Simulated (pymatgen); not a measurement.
# What a change of the lattice constants does to the lines of MgB₂H₈

MgB₂H₈ (space group F222, No. 22), with a = 10.138 Å, b = 11.158 Å and c = 11.730 Å (computed by DFT). Kinematic patterns for Cu Kα₁ radiation (1.5406 Å), computed for this cell and for copies with all axes scaled by −2.0 % and +1.0 %.

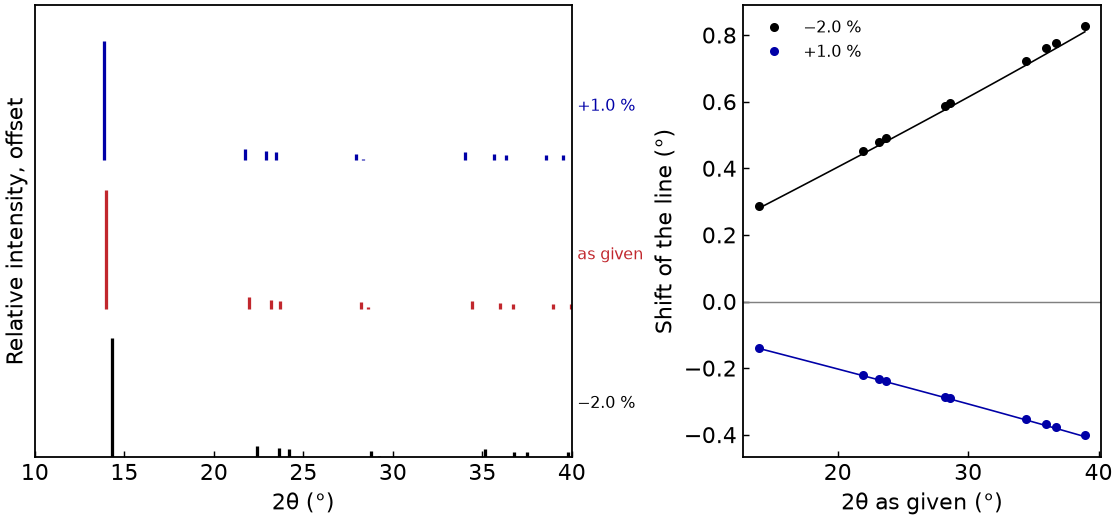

When every axis shrinks by 2.0 %, (111) at 14.00° moves by 0.29° and (224) at 38.95° by 0.83°. Differentiating Bragg's law gives Δ(2θ) = −2 tan θ · Δd/d (the curves on the right), so the same strain shifts lines at high angles most. That's why lattice constants are best taken from them. The structure is taken as given: this run doesn't tell whether it is the form that the compound takes at room conditions.

Wall times of the underlying runs (pymatgen, X-ray powder pattern, MgB2H8): 3 runs, 1.2 to 1.3 s each, on 1 thread of Arm Neoverse V2, shared host.
